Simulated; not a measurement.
# KF: how pressure changes the gap

Carobbiite (KF) (space group Fm3̄m, No. 225), a = 5.421 Å. The cell was relaxed at a row of set volumes; bands by the unnamed code with PBE.

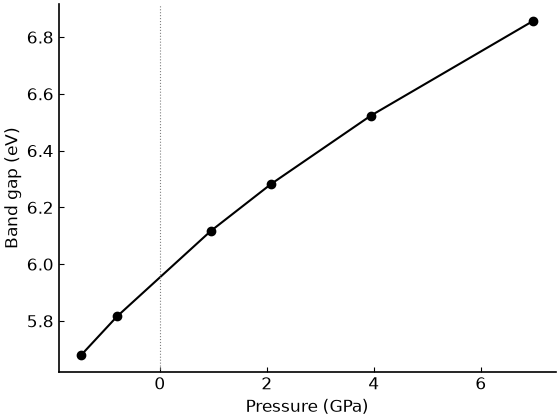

Near zero pressure the gap widens by about 172 meV/GPa. At 7.0 GPa it has come to 6.86 eV. The curve flattens towards high pressure. Negative pressure stands for a crystal that is stretched. The gap itself is probably too small, as PBE gaps mostly are.

Values given without a source come from calculations.

Measured cost of this study's runs, whether or not they are used above (unnamed code, PBE, KF, 2 atoms, cutoff 420 eV), all on 4 threads of Arm Neoverse V1, shared host:

| run | k-mesh | dense mesh | runs | wall time |
| --- | --- | --- | --- | --- |
| SCF | 6×6×6 | – | 1 | 0.35 s |
| cell relaxation | 8×8×8 | – | 2 | 1.3 to 2.6 s each |
| SCF | 8×8×8 | – | 6 | 0.39 to 0.55 s each |
| SCF, dense-mesh levels and bands, from a saved state | 8×8×8 | 16×16×16 | 6 | 1.1 to 1.4 s each |
| SCF and states at listed k-points, from a saved state | 8×8×8 | – | 6 | 1.1 to 1.3 s each |
